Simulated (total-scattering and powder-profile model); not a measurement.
# Pair distribution function of RhSi

RhSi in the orthorhombic space group Pnma, with a = 5.549 Å, b = 3.088 Å and c = 6.388 Å (computed by DFT). Total scattering of X-rays by this structure would give the G(r) below, computed and cut at Q = 24 Å⁻¹.

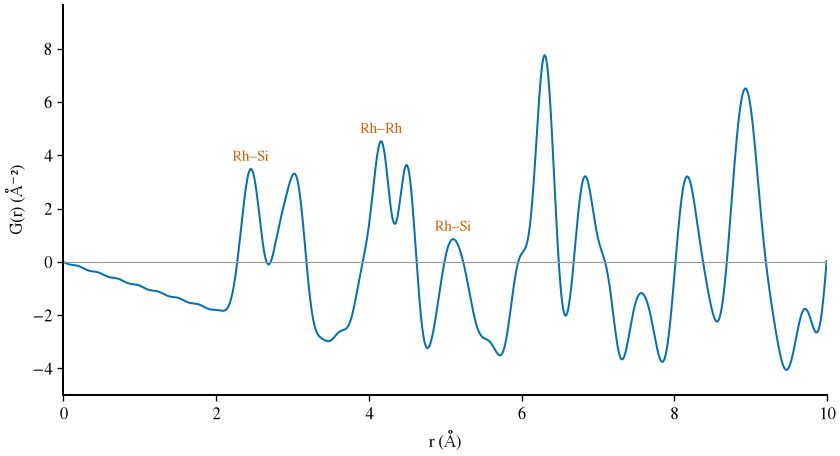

The first peak, at 2.46 Å, comes from Rh–Si pairs: in the structure Rh has six Si neighbours at 2.41 to 2.51 Å. Si–Si pairs at 2.66 Å lie under the same peak or beside it. Next come Rh–Rh pairs at 2.84 Å. With X-rays a pair counts by the product of its electrons: Rh–Rh weighs 10 times as much as Si–Si. Below the first distance there are no pairs, so G(r) falls along −4πρ₀r, here with ρ₀ = 0.073 atoms/Å³; the ripples on that line and between the peaks come from the cut at Q = 24 Å⁻¹.
